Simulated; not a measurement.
# Formation energy of V_F in Rb₂SiF₆

An F vacancy (V_F) in Rb₂SiF₆ (Fm3̄m), in a supercell of 72 atoms. The energies are PBEsol results of an electronic-structure code. Formation energies are given with chemical potentials of the pure elements. For F this is the F-rich limit, where the defect costs the most; other conditions shift all charge states alike. The solid line is the lowest formation energy, dotted lines continue each charge state, and the slope is the charge.

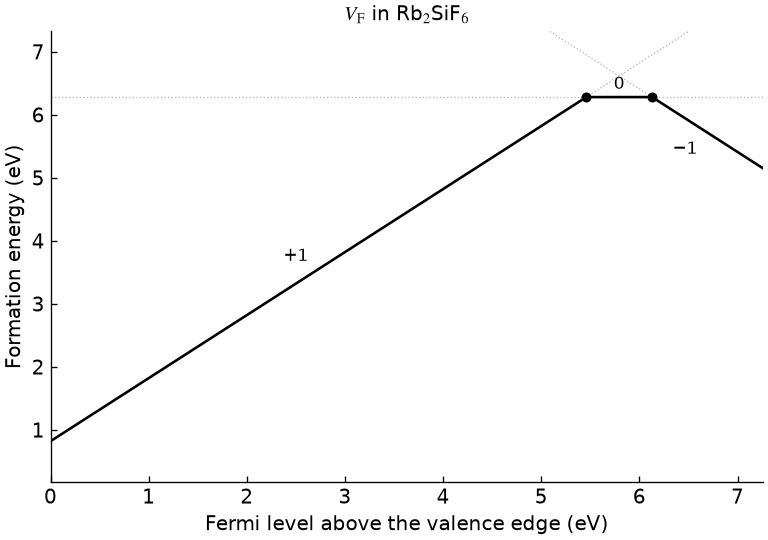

## Exercises

1. Which charge state is the lowest with the Fermi level 2.9 eV above the valence edge, and what does the defect cost there?
2. Where is the level ε(0/−1)?
3. Does it act as a donor or an acceptor when the Fermi level is in the middle of the gap?

## Answers

1. +1, at 3.72 eV.
2. 6.13 eV above the valence edge, which is 1.13 eV below the conduction edge.
3. As a donor: it is positively charged.

Charge states from +1 to −1 were run. The corrections for finite cell size reach 0.43 eV. The gap of 7.26 eV is that of PBEsol, which is as a rule too small; with a hybrid functional levels can move by an eV or more too. The host's structure is taken as given; whether Rb₂SiF₆ has it at room conditions isn't tested.

Unless a measurement is named, the values are calculated.

Wall times in the study that this comes from, which may hold more runs than are used here, all on 4 threads of Intel Xeon Platinum 8488C (Sapphire Rapids), shared host:

| run | level | formula | atoms | charge | k-mesh | cutoff | wall time |
| --- | --- | --- | --- | --- | --- | --- | --- |
| cell relaxation | PBEsol | Rb2SiF6 | 9 | 0 | 6×6×6 | 420 eV | 12 s |
| DFPT phonons | PBEsol | Rb2SiF6 | 9 | 0 | 5×5×5 | 420 eV | 1.7 min |
| relaxation of atoms | PBEsol | Rb16Si8F47 | 71 | -1 | 1×1×1 | 420 eV | 2.1 min |
| relaxation of atoms | PBEsol, spin-polarised | Rb16Si8F47 | 71 | 0 | 1×1×1 | 420 eV | 3.3 min |
| relaxation of atoms | PBEsol | Rb16Si8F47 | 71 | +1 | 1×1×1 | 420 eV | 2.4 min |
| relaxation of atoms | PBEsol | Rb2SiF6 | 9 | 0 | 2×2×2 | 420 eV | 1.8 s |
| SCF, from a saved state | PBEsol | Rb16Si8F47 | 71 | -1 | 1×1×1 | 420 eV | 22 s |
| SCF and fields at the nuclei, from a saved state | PBEsol, spin-polarised | Rb16Si8F47 | 71 | 0 | 1×1×1 | 420 eV | 49 s |
| SCF, from a saved state | PBEsol | Rb16Si8F47 | 71 | +1 | 1×1×1 | 420 eV | 22 s |
| SCF and bands | PBEsol | Rb2SiF6 | 9 | 0 | 2×2×2 | 420 eV | 7.2 s |
| place-levels (post-processing) | PBEsol | Rb16Si8F47 | 71 | 0 | – | – | 0.43 s |

Each time is that of one step. Some steps read the files of earlier runs, which need not all be listed here.
